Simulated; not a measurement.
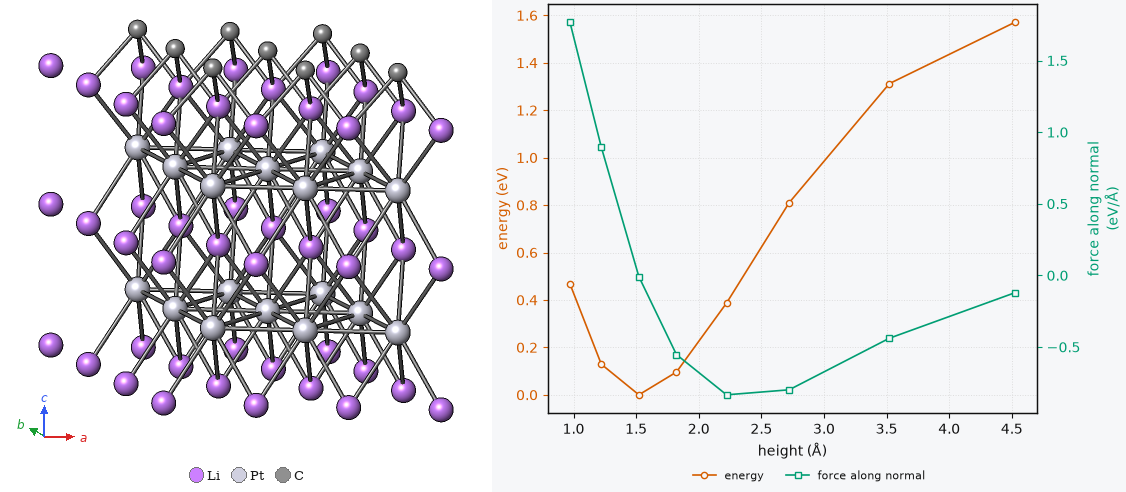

The figure shows the energy and force along normal against height for C lifted off a slab of content Li₃Pt₂. The slab (repeated in the plane, vacuum cut away) is drawn beside the plot.

Structure:
```
CELL_PARAMETERS angstrom
2.71960 0.00000 0.00000
-1.35980 2.35520 0.00000
0.00000 0.00000 27.41270
ATOMIC_POSITIONS crystal
Li 0.00000 0.00000 0.31008
Pt 0.66667 0.33333 0.38680
Li 0.00000 0.00000 0.46436
Pt 0.66667 0.33333 0.54234
Li 0.00000 0.00000 0.61614
C 0.66667 0.33333 0.67167
```

Computed with an electronic-structure code: energy and normal force of an adatom against its height over the highest atom of the given rigid slab, above the lowest point of a coarse grid of places, energies count from that point, plane waves with PAW datasets, Γ-centred k mesh. Level: PBEsol, no spin polarisation.

```json
{"setting": "wave cutoff", "value": "420 eV"}
{"setting": "k mesh", "value": "12×12×1"}
{"setting": "occupations", "value": "Gaussian"}
{"setting": "smearing width", "value": "0.1 eV"}
{"setting": "boundary", "value": "dipole corrected"}
{"setting": "adsorbate", "value": "C"}
```

**Where is the energy lowest, and are there other minima?**

The lowest computed point is at height 1.522 Å (0.000 eV), in a single well.

**Read off the course of the force along normal.**

It goes from 1.766 eV/Å at height 0.972 Å to −0.122 eV/Å at 4.522 Å, not monotonically, with a low of −0.834 eV/Å at 2.222 Å, and changes sign near 1.5 Å.

Caveats: the vacuum may be too thin; without spin the lifted atom lies too high.

Wall times with 6 atoms in the input: PBEsol single point (7 runs), 8.9 to 11 s each; PBEsol relaxation, 37 s. They ran on one thread (processor not recorded). The times give a sense of scale, and aren't a controlled comparison. The program was a development build.
